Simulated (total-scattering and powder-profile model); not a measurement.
# PbO₂: how vibrations blur the distances

Plattnerite (PbO₂) (space group P4₂/mnm, No. 136), a = 4.958 Å and c = 3.388 Å. G(r) was computed for neutrons from the same positions with three strengths of thermal motion, and cut at Q = 30 Å⁻¹.

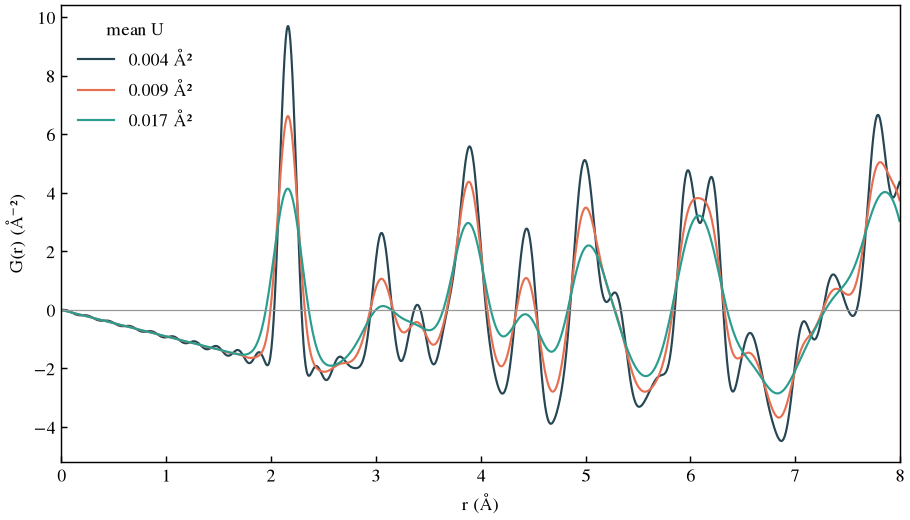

The highest peak shown, at 2.16 Å, sinks from 9.7 to 4.1 Å⁻² as the mean square displacement of the atoms (along one direction) goes from 0.004 to 0.017 Å². A pair's distance spreads by the displacements of both atoms, so its peak has the variance Uᵢ + Uⱼ; the number of pairs, and with it the area, stays. The model lets near neighbours move partly together, which keeps the first peaks sharper than the far ones.
